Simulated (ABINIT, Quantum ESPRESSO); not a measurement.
# One crystal, two programs: phonons of Pt

Pt, cubic, space group Fm3̄m (No. 225), a = 3.915 Å. All runs use PBEsol.

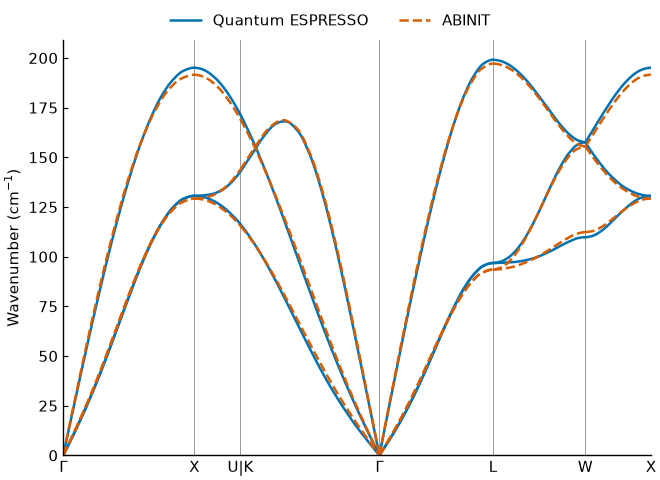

The largest difference at the labelled points that lie on all the meshes is 3.5 cm⁻¹, at X between Quantum ESPRESSO and ABINIT: 1.8 % of the highest frequency. Besides the program, at least the smearing, the cutoffs and the k-point meshes differ between the runs.

Values given without a source come from calculations.

Wall times in the study that this comes from, which may hold more runs than are used here (PBEsol, Pt, 1 atom), on shared hosts:

| program | run | k-mesh | cutoff | q-mesh | hardware | wall time |
| --- | --- | --- | --- | --- | --- | --- |
| Quantum ESPRESSO's ph.x | phonons by linear response | 16×16×16 | 84 Ry | 4×4×4 | 4 MPI ranks of Arm Neoverse V2 | 49 min |
| Quantum ESPRESSO's matdyn.x | phonon dispersion | 16×16×16 | 84 Ry | 4×4×4 | 1 thread of Arm Neoverse V2 | 0.47 s |

Each time is that of one step. Some steps read the files of earlier runs, which need not all be listed here.

[This study's Quantum ESPRESSO runs used version 7.5.]
